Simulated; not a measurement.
# Monolayer Bi₂Se₃ as photoemission might map it

A single sheet of Bi₂Se₃, cut from the crystal (space group R3̄m), with relaxed atoms (a = 4.143 Å in the plane). On the left, the states along lines of the zone; on the right, cuts at fixed wave vector, each scaled to its own maximum. Calculated with the PBEsol functional (a plane-wave cutoff of 420 eV and 6 × 6 × 1 k-points). Zero is the highest filled state on the path.

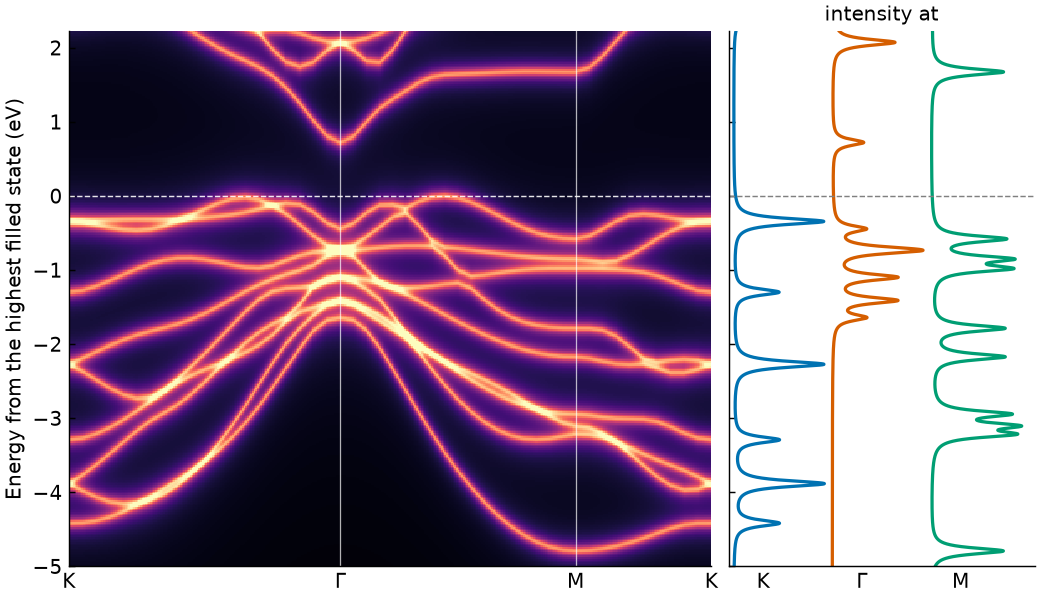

The highest filled state on the path lies between Γ and M, about 44 % of the way from Γ, the lowest empty one at Γ: an indirect gap of 0.72 eV, with 1.17 eV for the smallest vertical step, at Γ. The curve at K has its uppermost filled peaks at −0.34 and −1.30 eV.

For this picture levels are drawn 100 meV wide (full width at half height), and joined by number between the computed points, so a crossing can look like a narrow gap; bright means much weight. Kohn–Sham levels stand in for the energies that photoemission would measure, and matrix elements, which fade or hide some bands in a real spectrum, are left out. Photoemission itself sees only the part below zero. Gaps from this functional are too small as a rule. Spin–orbit coupling is left out. It splits the 6p states of Bi by over 1 eV, so the real states there look different.

Run time: 7.3 s on 4 threads of AMD EPYC 7B13 (Zen 3), shared host (SCF, states at listed k-points and DOS, PBEsol, Bi2Se3, 5 atoms, k-mesh 6×6×1, cutoff 420 eV).
